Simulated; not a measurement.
# InSe (layers cut from the bulk crystal): band gap by G0W0 on PBE, part 2 of 2

Wanted: the gap of InSe (layers cut from the bulk crystal) with a many-body correction, and the time that it takes.

PBE, then G0W0 on it, plane waves, PAW. Known limits of the many-body steps: finite bands, screening cutoff and k mesh; no spin-orbit coupling in G0W0; d shells not analysed; screening cutoff under 40 eV in some runs.

So far. Step 2 (Relaxing the structure): The program's warnings for this run: band table not solved further. Step 3 (Bands along the symmetry lines): Over mesh and path the gap is 1.622 eV, from k = (0.100, 0.100, 0.000) to k = Γ. The least direct gap found is 1.693 eV, at k = Γ. On the 6×6×1 mesh alone the same run gives 1.625 eV, so that mesh misses an edge of PBE: 1.625 − 1.622 = +0.003 eV.

## (4) G0W0 on the 6×6×1 mesh

G0W0 replaces the xc potential by a self-energy built once from the orbitals of the start. Levels are corrected in the window of bands that the input names, at points of the mesh.

This step: G0W0 on PBE, plane waves, PAW.

input.yaml reads:

```yaml
crystal:
  lattice:
    - [4.0283608186, 0.0, 0.0]
    - [-2.0141804093, 3.4886628045, 0.0]
    - [0.0, 0.0, 34.0]
  atoms:
    - { symbol: Se, position: [0.3333333333, 0.6666666667, 0.4208345916] }
    - { symbol: In, position: [0.6666666667, 0.3333333333, 0.4589064024] }
    - { symbol: In, position: [0.6666666667, 0.3333333333, 0.5410935976] }
    - { symbol: Se, position: [0.3333333333, 0.6666666667, 0.5791654084] }
  periodic: [true, true, false]
kpoints:
  mp_grid: { grid: [6, 6, 1] }
hamiltonian:
  xc: pbe
scf:
  occupations: { method: fixed }
  convergence: { dr2_threshold: 1.0e-10 }
gw:
  n_empty_bands: 635
  ecut_chi: 70.0
  qp_bands: [v2, c2]
  qp_kpoints: band_edges
  screening: { model: contour_deformation }
```

Run with:

```
dft run input.yaml --threads 3 --pin off --max-ram 92160MiB --backend cuda --events-out ev --progress --plain --runs-dir out --devices 1 --max-vram 13GiB
```

Numbers of over 12 decimals in the logs are rounded to 6 here.

What it wrote:

```text
GPUs: using 1 of 1 available (devices: 1).
[...]
GPU FFT provider: cuFFT
GPU libraries: cuBLAS 13.8.2, cuFFT 12.4.0, cuSOLVER 12.3.4
Crystal: 4 atoms, lattice volume = 477.822 Å³
Basis set: ecut = 420 eV, 9353 PW (Γ)
Bands: 35, of which v1, the nominal top of the filled ones, is band 29 counted from 1 (28 counted from 0)
Symmetry: 12 space group operations
[...]
k-points: 7 of 36 (time reversal used)
[...]
GPU buffer pool allocated for 174960 grid points (all kernels)
[...]
SCF iter   1: F=—  HF=-22135.921318 eV  |F-HF|=—  |Δ(HF+E_count)|=         —  Δρ=1.03e-3  dr2=1.07e-2  ethr=1.77e-3  ⟨swp⟩=6.9  Hψ=996  notcnv=0  defer=28
[...]
SCF iter   9: F=-22135.920506 eV  HF=-22135.920506 eV  |F-HF|=2.84e-10  |Δ(HF+E_count)|=   4.95e-9  Δρ=1.13e-7  dr2=4.71e-11  ethr=1.00e-12  ⟨swp⟩=19.7  Hψ=1443  notcnv=0
SCF 1 converged in 9 iterations: F = -22135.920506 eV  dr2 = 4.71e-11
[...]
the band table was solved once the SCF had ended and its energy, with any forces and stress, was formed, with the checks that follow a solve (1296 applications of the Hamiltonian). They found nothing against the state; the energy, forces and stress were not computed again (output.eigenvalues in the input reference)
[...]
G₀W₀ screening: q 1/7
[... further progress lines ...]
SCF converged after 9 iterations
Free energy (F): -22135.920506 eV
[...]
Internal energy: -22135.920506 eV  (E = F + TS)
E sigma→0 (E₀):  -22135.920506 eV
Fermi energy:    -5.989695 eV
[...]
--- Band table (eV; the first three rows and the last of 7) ---
  k-point 0: bands = [... 25 lower, -6.4380, -6.3644, -6.3644, -6.0582, -4.3649, -3.1480, -0.9145 (-0.9145°), -0.9145 (-0.9145°), ... 2 higher]
  k-point 1: bands = [... 25 lower, -7.3828, -6.7430, -6.6352, -5.9897, -3.4505, -2.4826, -1.5786 (-1.5786°), -0.7128 (-0.7128°), ... 2 higher]
  k-point 2: bands = [... 25 lower, -7.6798, -7.2543, -7.0964, -6.3291, -3.4726, -3.3491, -1.4467, -1.1607, ... 2 higher]
  k-point 6: bands = [... 25 lower, -8.7162, -7.7044, -7.2465, -7.0576, -3.4140, -2.8801, -1.9427, -0.9336, ... 2 higher]
  ° read free of the cell's end (the report's vacuum.weakly_bound_levels)
--- G₀W₀: contour deformation, 6 samples at zero and on the imaginary axis and 2 off it, 36 q-points, 635 empty bands' worth ---
  eigenvalues of the whole cell's RPA ε∞ on this k-mesh (on a slab, of 1 + 4πα/V) = 1.2069, 2.7301, 2.7301; static W/v taken at q = 0 is 0.544426
  gw.qp_kpoints: band_edges: 6 of 7 stored k-points solved, in 1 pass; an edge of the gap read off the rows below is read off those points alone
    valence top: of the k-points left out ik 5 came nearest to being solved in a further pass, in band 29 (counted from 1, as in the quasiparticle table): it holds the edge there only if its correction is more favourable than any solved in that band by at least 0.711 eV; those differ by 0.080 eV
    conduction bottom: of the k-points left out ik 5 came nearest to being solved in a further pass, in band 30 (counted from 1, as in the quasiparticle table): it holds the edge there only if its correction is more favourable than any solved in that band by at least 0.943 eV; those differ by 0.392 eV
    ik  band        ε_KS         Σx   Σc(E_QP)       V_xc       Z   E_QP_lin       E_QP  E_QP is
     0    28     -6.3644   -17.9149     1.7009   -15.6139  0.7371    -6.9744    -6.9644  root
     0    29     -6.0582   -15.2784     1.3073   -13.2962  0.7423    -6.7457    -6.7331  root
     0    30     -4.3649    -9.9051    -2.8088   -13.2426  0.7727    -3.8310    -3.8362  root
     0    31     -3.1480    -8.1287    -3.4263   -12.1055  0.7775    -2.5921    -2.5975  root
     1    28     -6.6352   -17.7022     1.7799   -15.2952  0.7342    -7.2739    -7.2622  root
     1    29     -5.9897   -15.5535     1.2978   -13.5818  0.7441    -6.6759    -6.6636  root
     1    30     -3.4505   -10.6466    -3.0634   -14.3401  0.7616    -2.8110    -2.8203  root
     1    31     -2.4826    -7.4130    -3.5710   -11.4969  0.7690    -1.9620    -1.9697  root
     2    28     -7.0964   -17.4281     1.9370   -14.8244  0.7282    -7.7776    -7.7631  root
     2    29     -6.3291   -15.5853     1.3209   -13.5737  0.7432    -7.0331    -7.0197  root
     2    30     -3.4726    -7.1534    -3.1665   -10.7083  0.7756    -3.0808    -3.0842  root
     2    31     -3.3491   -10.1686    -3.2863   -14.0995  0.7634    -2.6946    -2.7046  root
     3    28     -7.2986   -17.3250     2.0075   -14.6366  0.7253    -7.9953    -7.9795  root
     3    29     -6.9117   -14.9345     1.4111   -12.7843  0.7399    -7.6682    -7.6508  root
     3    30     -3.6647    -9.8285    -3.2091   -13.6456  0.7688    -3.0485    -3.0568  root
     3    31     -3.6575    -7.8328    -3.0056   -11.2148  0.7719    -3.2779    -3.2810  root
     4    28     -7.3277   -17.0662     1.9522   -14.4342  0.7248    -8.0240    -8.0074  root
     4    29     -6.1154   -15.7862     1.3155   -13.7954  0.7439    -6.8031    -6.7905  root
     4    30     -2.9336   -11.0079    -3.3744   -15.0950  0.7533    -2.2070    -2.2209  root
     4    31     -2.6511    -7.5431    -3.3470   -11.3314  0.7661    -2.2046    -2.2099  root
     6    28     -7.2465   -16.8278     2.2052   -13.9260  0.7085    -7.9636    -7.9431  root
     6    29     -7.0576   -14.8603     1.3196   -12.7865  0.7469    -7.8285    -7.8118  root
     6    30     -3.4140    -6.9279    -3.0531   -10.3020  0.7733    -3.0907    -3.0930  root
     6    31     -2.8801   -10.3925    -3.4831   -14.5777  0.7593    -2.1651    -2.1781  root
```

Elapsed: 65 s, on 1 × NVIDIA H100 80GB HBM3 (shared by 6 runs) with 3 threads of AMD EPYC 7R13 (Zen 3), shared host; peak memory 2.5 GiB.

This step gave:

```
bands summed                                    : 664
plane waves in the screening matrix             : 641
q-points in the mesh                            : 36
G0W0 gap over the corrected points              : 2.827 eV
k of the valence top                            : 0, 0.1667, 0
k of the conduction bottom                      : 0, 0, 0
starting gap on the mesh                        : 1.625 eV
Z at the valence top                            : 0.7441
Z at the conduction bottom                      : 0.7727
least direct G0W0 gap over the corrected points : 2.897 eV
```

Over 6 of 7 irreducible mesh points the G0W0 gap is 2.827 eV, from k = (0.000, 0.167, 0.000) to k = Γ. The PBE gap of this run on the mesh is 1.625 eV. The two states that bound the G0W0 gap lie that far apart at the start, so the correction of the gap is 2.827 − 1.625 = +1.202 eV.

Labels follow the order of the start: v1 is the top filled band, c1 the lowest empty one; levels that stay degenerate share a row, the window can cut a multiplet, doubted levels are not marked in this list, bands outside the window were not corrected, and the list may be a part of the corrected levels. The levels before and after the correction (eV, zero at the valence-band top of each column):

```
           conduction bottom  valence top
Kohn-Sham               1.62         0.00
     G0W0               2.83         0.00
```

```
                    level  occupation  energy (eV)
Kohn-Sham            Γ v2           2       -0.375
Kohn-Sham            Γ v1           2       -0.069
Kohn-Sham            Γ c1           0        1.625
Kohn-Sham            Γ c2           0        2.842
Kohn-Sham  (0 0.167 0) v2           2       -0.646
Kohn-Sham  (0 0.167 0) v1           2        0.000
Kohn-Sham  (0 0.167 0) c1           0        2.539
Kohn-Sham  (0 0.167 0) c2           0        3.507
     G0W0            Γ v2           2       -0.301
     G0W0            Γ v1           2       -0.069
     G0W0            Γ c1           0        2.827
     G0W0            Γ c2           0        4.066
     G0W0  (0 0.167 0) v2           2       -0.599
     G0W0  (0 0.167 0) v1           2        0.000
     G0W0  (0 0.167 0) c1           0        3.843
     G0W0  (0 0.167 0) c2           0        4.694
```

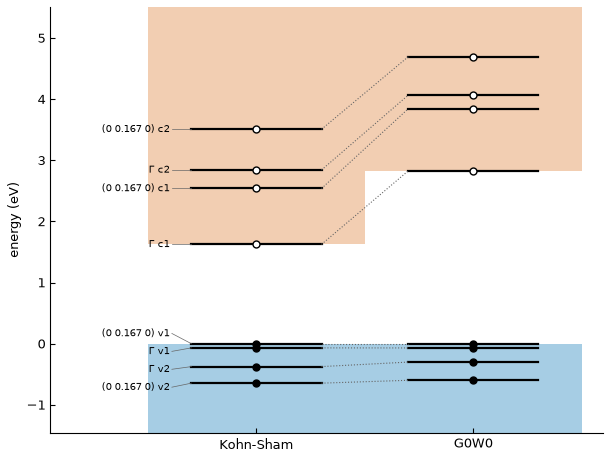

Levels before and after the correction. Shaded: valence and conduction bands. Filled marks are occupied levels, open marks empty ones.

The parts of the quasiparticle energy for the two states that bound the G0W0 gap, in eV on the run's own scale (QP = start + Σx + Σc − Vxc, with Σc at the quasiparticle energy):

```
             edge                      k  band   start       Σx      Σc      Vxc      Z      QP
      valence top  (0.000, 0.167, 0.000)    29  −5.990  −15.553   1.298  −13.582  0.744  −6.664
conduction bottom                      Γ    30  −4.365   −9.905  −2.809  −13.243  0.773  −3.836
```

## (5) Spin-orbit coupling in PBE

This run has two-component orbitals with spin-orbit coupling.

This step: DFT, PBE with spin-orbit coupling, plane waves, PAW.

input.yaml, the sections that differ from step 4:

```yaml
kpoints:
  mp_grid: { grid: [6, 6, 1] }
  band_path:
    path:
      - [0.0, 0.0, 0.0]
      - [0.5, 0.0, 0.0]
      - [0.3333333333, 0.3333333333, 0.0]
      - [0.1, 0.1, 0.0]
    npoints: 1
scf:
  occupations: { method: fixed }
  n_extra_bands: 10
magnetization:
  noncollinear: true
  spin_orbit: true
output:
  eigenvalues: true
  forces: true
  stress: true
# crystal, hamiltonian: as in step 4
# gw: removed
```

What it wrote:

```text
[...]
GPUs: using 1 of 1 available (devices: 1).
[...]
non-collinear run that drives no moment, with spin-orbit: no starting moment large enough to seed its density (crystal.atoms[].spin), no starting occupations that ask for one, no magnetisation constraint and no magnetic field, so the semilocal B_xc is pinned to zero
[...]
GPU FFT provider: cuFFT
GPU libraries: cuBLAS 13.8.2, cuFFT 12.4.0, cuSOLVER 12.3.4
Crystal: 4 atoms, lattice volume = 477.822 Å³
Basis set: ecut = 420 eV, 9353 PW (Γ), exchange–correlation on 54×54×480 points (8 copies of the dense FFT grid, shifted against one another)
Bands: 68, of which v1, the nominal top of the filled ones, is band 58 counted from 1 (57 counted from 0)
Symmetry: 12 space group operations + 12 with time reversal
[...]
k-points: 7 of 36 (time reversal used)
Projection manifold: j_resolved (fully-relativistic pseudo-atomic orbitals)
[...]
GPU buffer pool allocated for 174960 grid points (all kernels)
[...]
SCF iter   1: F=—  HF=-22140.564489 eV  |F-HF|=—  |Δ(HF+E_count)|=         —  Δρ=1.49e-2  dr2=2.02e0  dr2_m=0.00e0 (ungated)  ethr=3.10e-3  |M|=0.00e0 ∫|m|=0.00e0 μB  |m|>n=0.0e0 m-floor=0.0e0 τ_xc=0.0e0  β_m=0.30  ⟨swp⟩=7.6  Hψ=2357  notcnv=0  defer=42
[...]
spin=Noncollinear: Resta preconditioning applied to the charge; magnetization (m_x, m_y, m_z) channels mix plain (no charge-response kernel on spin).
[...]
SCF converged after 9 iterations
Magnetization: |M| = 0.0000 μB,  M = (+0.0000, +0.0000, +0.0000) μB
Absolute magnetization: 0.0000 μB (∫|m|)
  site 0: m = (+0.0000, +0.0000, +0.0000) μB, |m| = 0.0000 μB  (R = 1.10 Å)
  site 1: m = (+0.0000, +0.0000, +0.0000) μB, |m| = 0.0000 μB  (R = 1.10 Å)
  site 2: m = (+0.0000, +0.0000, +0.0000) μB, |m| = 0.0000 μB  (R = 1.10 Å)
  site 3: m = (+0.0000, +0.0000, +0.0000) μB, |m| = 0.0000 μB  (R = 1.10 Å)
Free energy (F): -22140.094293 eV
[...]
Internal energy: -22140.094293 eV  (E = F + TS)
E sigma→0 (E₀):  -22140.094293 eV
Fermi energy:    -5.963052 eV
[...]
--- Forces (eV/Å), atoms counted from 1 ---
  atom   1  Se     0.00000000     0.00000000    -0.06981667
  atom   2  In     0.00000000    -0.00000000    -0.05500733
  atom   3  In     0.00000000    -0.00000000     0.05500733
  atom   4  Se     0.00000000     0.00000000     0.06981667
  max |Σ_I F_I| component: 1.62e-17 eV/Å
--- 2D stress c σ (N/m, compression-positive) ---
        1.077867       0.000000       0.000000
        0.000000       1.077867       0.000000
        0.000000       0.000000       0.000000
  P = ½ c Tr σ = 1.0779 N/m
--- Band table (eV; the first three rows and the last of 7) ---
  k-point 0: bands = [... 54 lower, -6.2195, -6.2195, -5.9907, -5.9907, -4.3566, -4.3566, -3.1553, -3.1553, ... 6 higher]
  k-point 1: bands = [... 54 lower, -6.6424, -6.6424, -5.9631, -5.9631, -3.4425, -3.4425, -2.4929, -2.4929, ... 6 higher]
  k-point 2: bands = [... 54 lower, -7.1093, -7.1093, -6.3110, -6.3110, -3.4750, -3.4750, -3.3385, -3.3385, ... 6 higher]
  k-point 6: bands = [... 54 lower, -7.2767, -7.2203, -7.1003, -7.0068, -3.4193, -3.3955, -2.9460, -2.8090, ... 6 higher]
  ° read free of the cell's end (the report's vacuum.weakly_bound_levels)
```

The job ended after 10 s (1 × NVIDIA H100 80GB HBM3 (shared by 6 runs) with 3 threads; peak memory 1.2 GiB).

This step gave:

* gap: 1.600 eV
* valence top at: k = (0.100, 0.100, 0.000)
* conduction bottom at: Γ
* least direct gap: 1.634 eV
* cell height: 34 Å
* thickness between outer atoms: 5.383 Å
* ionisation potential (top face): 5.957 eV
* electron affinity (top face): 4.357 eV

Over mesh and listed points the gap is 1.600 eV, from k = (0.100, 0.100, 0.000) to k = Γ. The least direct gap found is 1.634 eV, at k = Γ. On the 6×6×1 mesh alone the same run gives 1.606 eV, so that mesh misses an edge of PBE+SOC: 1.606 − 1.600 = +0.006 eV. PBE+SOC against PBE: 1.600 − 1.622 = −0.022 eV, with the same mesh, set of files (read in its fully relativistic form for the spin-orbit run) and cutoff, and both edges at the same k points. The spin-orbit run sees mesh and listed points alone, so its gap is an upper bound: the coupling can move an edge off these points, the more so as this crystal has no centre of inversion, and the change over the zone, its sign included where it is small, is not known.

## (6) The runs together

Each gap is the least one over the points named; times are wall times on shared hosts, not benchmarks. A G0W0 time includes the run's own self-consistent start. Runs with listed points see these and the mesh alone, so an edge that moves elsewhere is missed. Rows marked * are further runs, not shown as steps, whose inputs differ from the G0W0 step on the same start in the columns given; solver thresholds can differ too.

```
    level   mesh       files, cutoff  bands summed, screening                          points  gap (eV)            valence top  conduction bottom  least direct gap (eV)  time
      PBE  6×6×1  soft_2 PAW, 420 eV                        -                   mesh and path     1.622  (0.100, 0.100, 0.000)                  Γ                  1.693  11 s
  PBE+SOC  6×6×1  soft_2 PAW, 420 eV                        -          mesh and listed points     1.600  (0.100, 0.100, 0.000)                  Γ                  1.634  10 s
G0W0@PBE*  6×6×1  soft_2 PAW, 420 eV               283, 38 eV  6 of 7 irreducible mesh points     2.813  (0.000, 0.167, 0.000)                  Γ                  2.901  26 s
 G0W0@PBE  6×6×1  soft_2 PAW, 420 eV               664, 70 eV  6 of 7 irreducible mesh points     2.827  (0.000, 0.167, 0.000)                  Γ                  2.897  65 s
```

## (7) What came out

```
PBE gap over mesh and path                       : 1.622 eV, from k = (0.100, 0.100, 0.000) to k = Γ
G0W0@PBE gap over 6 of 7 irreducible mesh points : 2.827 eV, from k = (0.000, 0.167, 0.000) to k = Γ
PBE+SOC gap over mesh and listed points          : 1.600 eV
GW settings                                      : 6×6×1 mesh, 635 empty bands, screening to 70 eV
known limits                                     : finite bands, screening cutoff and k mesh; no spin-orbit coupling in G0W0; d shells not analysed; screening cutoff under 40 eV in some runs
```

**Reading.** Over 6 of 7 irreducible mesh points the G0W0 gap is 2.827 eV, from k = (0.000, 0.167, 0.000) to k = Γ. The PBE gap of this run on the mesh is 1.625 eV. The two states that bound the G0W0 gap lie that far apart at the start, so the correction of the gap is 2.827 − 1.625 = +1.202 eV. The valence state moves by −6.664 − (−5.990) = −0.674 eV and the conduction state by −3.836 − (−4.365) = +0.529 eV, on the run's own scale; with 283 bands the edge states move by −0.408 and +0.780 eV, so the split between the edges depends on the bands and cutoff. Over mesh and path, PBE puts the valence top at k = (0.100, 0.100, 0.000), where no G0W0 correction was computed. The G0W0 gap over the whole zone is therefore not known from this run; at its settings it can only be equal to or under the 2.827 eV found, and no correction is carried over from another point. For the start itself the gap is 1.622 eV over mesh and path and 1.625 eV on the mesh of the G0W0 run. From 283 bands and 38 eV to 664 bands and 70 eV the gap moves by 2.827 − 2.813 = +0.014 eV; bands and screening cutoff rise together, so their parts are not told apart. Two runs can't test a law of convergence, so the limit is not known. PBE+SOC against PBE: 1.600 − 1.622 = −0.022 eV, with the same mesh, set of files (read in its fully relativistic form for the spin-orbit run) and cutoff, and both edges at the same k points. The spin-orbit run sees mesh and listed points alone, so its gap is an upper bound: the coupling can move an edge off these points, the more so as this crystal has no centre of inversion, and the change over the zone, its sign included where it is small, is not known. What spin-orbit coupling does to the G0W0 levels was not computed, so no sum with the G0W0 gap is formed. The G0W0 runs are scalar-relativistic. One-shot GW is known to converge slowly in bands for compounds with shallow d shells. The cell holds In; the filling of the d shell and its place against the gap were not analysed here. No pair of G0W0 runs that differ in the mesh alone is shown (6×6×1 is a supercell whose nearest images lie 24 Å apart), so the error from the mesh is not known here. G0W0 is shown with one set of atomic data (soft_2 PAW), so the error from the files is not known here. A screening cutoff under 40 eV is crude: G0W0@PBE with 283 bands at 38 eV.

[Paths, hosts, dates, memory and timing lines, banners, echoed tables and standing remarks are left out of the program output.]

[Logs are printed without paths, hosts, clocks, repeated set-up lines and the standing remarks that a program may print on its own settings, such as how far it seeks lower states.]

[Runs of the session that timed out or met a known fault of the program may be left out.]

[Cells called generated may have been cut or substituted from an entry of the Crystallography Open Database or the Materials Project.]

[Hosts, paths, dates, database ids (printed as entryN), source tags and the programs' standing remarks are cut or masked in the printed files.]
